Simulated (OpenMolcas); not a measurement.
# Run report: C₂H (charge −1), geometry relaxation (part 1 of 3)

- system: C₂H, charge −1, SMILES [C-]#C
- method: BPW91/STO-3G, RKS, C-PCM solvent dimethylsulfoxide (OpenMolcas 26.06)

The atoms were displaced at random from an optimised geometry.

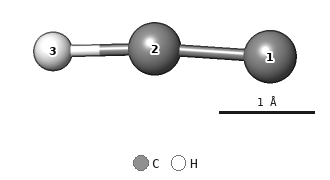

The input geometry (ball-and-stick view, seen at a tilt; atoms are numbered from 1 in the order of the input). Bond lengths as drawn: C–C 1.23 Å and C–H 1.09 Å.

**Input file**
```
&GATEWAY
  BasisSet
  C.STO-3G....
  C1 0.653701 0.849870 0.476073 angstrom
  C2 -0.055873 -0.042007 0.000693 angstrom
  End of Basis
  BasisSet
  H.STO-3G....
  H3 -0.603963 -0.851102 -0.478497 angstrom
  End of Basis
  RF-Input
  PCM-Model
  Solvent=dimethylsulfoxide
  Conductor
  End of RF-Input
>>> EXPORT MOLCAS_MAXITER=40
>>> Do While

&SEWARD
  GridInput
  Grid=UltraFine
  End of Grid

&SCF
  Charge = -1
  KSDFT = 2
  1.0 GGA_X_B88
  1.0 GGA_C_PW91
  PrOrbitals = 0

&SLAPAF
  Thrshld = 0.0 0.001
  C1-DIIS
>>> EndDo
```

Launch command:
```bash
export MOLCAS_MEM=1860
pymolcas calc.inp > calc.log
```

**What the program printed**
```
--- Start Module: gateway ---

                                              &GATEWAY

                       available to each process: 1.9 GB of memory, 1 thread

++    Symmetry information:
      ---------------------

                    Character Table for C1

                             E
                    a        1  x, y, xy, Rz, z, xz, Ry, yz, Rx, I
--

++    Basis set information:
      ----------------------

      Basis set label: C.STO-3G.........

      Electronic valence basis set:
      ------------------
      Associated Effective Charge   6.000000 au
      Associated Actual Charge      6.000000 au
      Nuclear Model: Point charge

      Shell  nPrim  nBasis  Cartesian Spherical Contaminant
         s       6       2        X
         p       3       1        X

      Basis set label: H.STO-3G.........

      Electronic valence basis set:
      ------------------
      Associated Effective Charge   1.000000 au
      Associated Actual Charge      1.000000 au
      Nuclear Model: Point charge

      Shell  nPrim  nBasis  Cartesian Spherical Contaminant
         s       3       1        X
--

++    Molecular structure info:
      -------------------------

                    ************************************************
                    **** Cartesian Coordinates / bohr, angstrom ****
                    ************************************************

     Center  Label                x              y              z                     x              y              z
        1      C1               1.235316       1.606022       0.899648              0.653701       0.849870       0.476073
        2      C2              -0.105585      -0.079382       0.001310             -0.055873      -0.042007       0.000693
        3      H3              -1.141325      -1.608350      -0.904228             -0.603963      -0.851102      -0.478497

                    ***************************************
                    *    InterNuclear Distances / bohr    *
                    ***************************************

               1 C1            2 C2            3 H3
    1 C1       0.000000
    2 C2       2.333583        0.000000
    3 H3       4.385724        2.056818        0.000000

                    *******************************************
                    *    InterNuclear Distances / angstrom    *
                    *******************************************

               1 C1            2 C2            3 H3
    1 C1       0.000000
    2 C2       1.234879        0.000000
    3 H3       2.320825        1.088421        0.000000

                    **************************************
                    *    Valence Bond Angles / degree    *
                    **************************************
                          Atom centers                 Phi
                      1 C1       2 C2       3 H3       174.70
--

            Nuclear Potential Energy             19.71212383 au

--- Stop Module: gateway /rc=_RC_ALL_IS_WELL_ ---

>>> EXPORT MOLCAS_MAXITER = 40

--- Start Module: seward ---

                                              &SEWARD

                       available to each process: 1.9 GB of memory, 1 thread

               SEWARD will generate:
                  Multipole Moment integrals up to order  2
                  Kinetic Energy integrals
                  Nuclear Attraction integrals (point charge)
                  One-Electron Hamiltonian integrals
                  Velocity integrals
                  Reaction Field integrals (PCM)
                  Orbital angular momentum around (  0.4961   0.6677   0.3959 )
                  Velocity quadrupole around (  0.4961   0.6677   0.3959 )
                  Two-Electron Repulsion integrals

                   Integrals are discarded if absolute value <: 1.00E-14
                   Integral cutoff threshold is set to       <: 1.00E-16

            Nuclear Potential Energy             19.71212383 au

      Basis set specifications :
      Symmetry species         a
      Basis functions           11

--- Stop Module: seward /rc=_RC_ALL_IS_WELL_ ---

--- Start Module: scf ---

                                                &SCF

                       available to each process: 1.9 GB of memory, 1 thread

 ###############################################################################
 ###     Minimized-density-differences option turned off!                    ###
 ###############################################################################
++    Input section:
      --------------

      Header of the integral files:

      Cartesian coordinates in angstrom:
      -----------------------------------------------------
      No.  Label        X            Y            Z
      -----------------------------------------------------
       1   C1         0.65370100   0.84987000   0.47607300
       2   C2        -0.05587300  -0.04200700   0.00069300
       3   H3        -0.60396300  -0.85110200  -0.47849700
      -----------------------------------------------------
      Nuclear repulsion energy =   19.71212383
--

++    Orbital specifications:
      -----------------------

      Symmetry species               1
                                     a
      Frozen orbitals                0
      Aufbau                         7
      Start temperature = 0.500
      End temperature   = 0.010
      Temperature Factor= 0.460
      Deleted orbitals               0
      Total number of orbitals      11
      Number of basis functions     11
--

      Molecular charge                          -1.000

      Polarizable Continuum Model (PCM) activated
      Solvent: dimethylsulfoxide
      Version: Conductor
      Average area for surface element on the cavity boundary: 0.4000 angstrom^2
      Minimum radius for added spheres: 0.2000 angstrom
      Calculation type: equilibrium

      Numerical integration parameters
      --------------------------------
      Radial quadrature type:                         MHL
      Size of radial grid:                            99
      Lebedev angular grid:                           41
      Angular grid pruned with the crowding factor:  1.00E+10
                                 and fading factor:  1.00E+01
      Screening threshold for integral computation:   1.00E-11
      Radial quadrature accuracy:                     1.00E-25
      Maximum batch size:                             128
      AO values are stored on disk
      The same grid will be used for all iterations.

      DFT functional specifications
      -----------------------------
      Using Libxc version: 6.2.2
      Please cite the following reference:
      S. Lehtola, C. Steigemann, M. J.T. Oliveira, and M. A.L. Marques.,  SoftwareX 7, 1–5 (2018) doi:10.1016/j.softx.2017.11.002

      * Becke 88
        - A. D. Becke.,  Phys. Rev. A 38, 3098 (1988) doi:10.1103/PhysRevA.38.3098
      * Perdew & Wang 91
        - J. P. Perdew. In P. Ziesche and H. Eschrig, editors, Proceedings of the 75. WE-Heraeus-Seminar and 21st Annual International Symposium on Electronic Structure of Solids, 11. Berlin, 1991. Akademie Verlag. doi:
        - J. P. Perdew, J. A. Chevary, S. H. Vosko, K. A. Jackson, M. R. Pederson, D. J. Singh, and C. Fiolhais.,  Phys. Rev. B 46, 6671 (1992) doi:10.1103/PhysRevB.46.6671
        - J. P. Perdew, J. A. Chevary, S. H. Vosko, K. A. Jackson, M. R. Pederson, D. J. Singh, and C. Fiolhais.,  Phys. Rev. B 48, 4978 (1993) doi:10.1103/PhysRevB.48.4978.2

++    Optimization specifications:
      ----------------------------

      SCF Algorithm: Conventional
      D(i)-D(i-1) density differences are used
      Number of density matrices in core                 5
      Maximum number of NDDO SCF iterations            400
      Maximum number of HF SCF iterations              400
      Threshold for SCF energy change             1.00E-09
      Threshold for density matrix                1.00E-04
      Threshold for Fock matrix                   1.50E-04
      Threshold for linear dependence             1.00E-09
      Threshold at which DIIS is turned on        1.50E-01
      Maximum depth in the DIIS procedure                5
      Maximum depth in the BFGS Hessian update          30
      Threshold at which QNR/C2DIIS is turned on  7.50E-02
      Threshold for Norm(delta) (QNR/C2DIIS)      1.00E-03
      All orbitals punched on: SCFORB
--

      Input vectors read from INPORB
      Orbital file label: *Guess orbitals

++ Convergence information
                                   [...]      iterations: Energy and convergence statistics

Iter     Tot. [...]      One-elec.       Two-elec.     Energy      Max Dij or  Max Fij      DNorm      TNorm      AccCon     Time
         Energy          Energy          Energy        Change      Delta Norm                                                in Sec.
   1   -73.576795804  -114.404703137    41.080028436   0.00E+00    1.99E-02*   1.44E-01*    7.69E+00   2.01E+01   None         0.
   2   -74.833029738  -114.508571038    39.927662403  -1.26E+00*   9.06E-02*   4.55E-02*    5.99E+00   1.98E+01   EDIIS        0.
   3   -75.351289887  -115.217482366    40.118313581  -5.18E-01*   2.80E-01*   6.95E-02*    1.85E+00   1.99E+01   EDIIS        0.
   4   -75.491641265  -114.893886043    39.654365881  -1.40E-01*   6.64E-01*   1.73E-01*    1.49E+00   1.97E+01   EDIIS        0.
   5   -75.207773439  -115.702899400    40.747247064   2.84E-01*   8.87E-02*   8.05E-02*    2.35E+00   2.00E+01   EDIIS        0.
   6   -75.687690808  -115.281244351    39.845674646  -4.80E-01*   3.00E-01*   4.88E-02*    4.81E-01   1.98E+01   EDIIS        0.
   7   -75.617493037  -115.019648911    39.654276977   7.02E-02*   1.02E-01*   2.47E-02*    7.77E-01   1.98E+01   EDIIS        0.
   8   -75.687613198  -115.149826535    39.714334440  -7.01E-02*   1.85E-03*   1.25E-02*    2.67E-01   1.98E+01   EDIIS        0.
   9   -75.696373253  -115.215885608    39.771633458  -8.76E-03*   7.65E-04*   1.25E-04     1.31E-02   1.98E+01   EDIIS        0.

       Fermi aufbau procedure completed!
      nOcc=    7

  10   -75.696372865  -115.215227439    39.770975677   3.87E-07*   1.90E-04*   9.04E-05     2.10E-03   1.98E+01   c2DIIS       0.
  11   -75.696373316  -115.215705484    39.771453271  -4.50E-07*   5.29E-05    1.39E-05     5.43E-04   1.98E+01   QNRc2DIIS    0.
  12   -75.696373316  -115.215693032    39.771440818  -5.60E-10    2.38E-05    9.68E-06     2.69E-04   1.98E+01   QNRc2DIIS    0.

       Convergence after  12 Iterations
--

 *****************************************************************************************************************************
 *                                             SCF/KS-DFT Program, Final results                                             *
 *                                                       Final Results                                                       *
 *****************************************************************************************************************************

::    Total KS-DFT energy                             -75.6963733164
      One-electron energy                            -115.2156930317
      Two-electron energy                              39.7714408181
      Nuclear repulsion energy                         -0.2521211029
      Kinetic energy (interpolated)                    76.5489060722
      Virial theorem                                    0.9888629009
      Total spin, S(S+1)                                0.0000000000
      Total spin, S                                     0.0000000000
      Max non-diagonal density matrix element           0.0000313716
      Max non-diagonal Fock matrix element              0.0000050980

      No orbitals printed

++    Molecular charges:
      ------------------

      Mulliken charges per centre
      ---------------------------

                C1      C2      H3
      Total    6.5481  6.4369  1.0151

      N-E     -0.5481 -0.4369 -0.0151

      Total electronic charge=   14.000000

      Total            charge=   -1.000000
--

++    Molecular properties:
      ---------------------

      Charge (e):
                      =   -1.0000
      Dipole Moment (debye):
      Origin of the operator (angstrom)=    0.2625    0.3534    0.2095
                   X= -1.1970E+00               Y= -1.6121E+00               Z= -9.0193E-01           Total=  2.2012E+00
      Center of Charge (angstrom)
                     X=    0.51173971               Y=    0.68898481               Z=    0.39726883
      Quadrupole Moment (debye*angstrom):
      Origin of the operator (angstrom)=    0.2625    0.3534    0.2095
                  XX= -1.2790E+01              XY= -1.1594E+00              XZ= -6.1016E-01              YY= -1.3277E+01
                  YZ= -7.4700E-01              ZZ= -1.2242E+01
      In traceless form (debye*angstrom)
                  XX= -3.0048E-02              XY= -1.7391E+00              XZ= -9.1524E-01              YY= -7.6146E-01
                  YZ= -1.1205E+00              ZZ=  7.9151E-01
--

--- Stop Module: scf /rc=_RC_ALL_IS_WELL_ ---
--- Module scf spent 2 seconds ---

--- Start Module: slapaf ---

                                              &SLAPAF

                       available to each process: 1.9 GB of memory, 1 thread

--- Stop Module: slapaf /rc=_RC_INVOKED_OTHER_MODULE_ ---

--- Start Module: alaska ---

                                              &ALASKA

                       available to each process: 1.9 GB of memory, 1 thread

                     Threshold for contributions to the gradient: 1.000E-07

                    ********************************************
                    * Symmetry Adapted Cartesian Displacements *
                    ********************************************

           Irreducible representation : a
           Basis function(s) of irrep: x, y, xy, Rz, z, xz, Ry, yz, Rx, I

 Basis Label        Type   Center Phase
   1   C1           x         1     1
   2   C1           y         1     1
   3   C1           z         1     1
   4   C2           x         2     1
   5   C2           y         2     1
   6   C2           z         2     1
   7   H3           x         3     1
   8   H3           y         3     1
   9   H3           z         3     1

                     No automatic utilization of translational and rotational invariance of the energy is employed.

 Rotational correction to the DFT gradient is turned off due to close-to-degeneracy problems!

 DFT contribution computed for a moving grid.

 Conventional ERI gradients!

 **************************************************
 *              Molecular gradients               *
 **************************************************

  Irreducible representation: a
 ------------------------------------------------------------------------------------------
                              X                       Y                       Z
```

Time and hardware: the OpenMolcas run behind this (3 atoms in its input) needed 19 s of wall time on one thread of Arm Neoverse V1. The host was shared, so the time is rough.
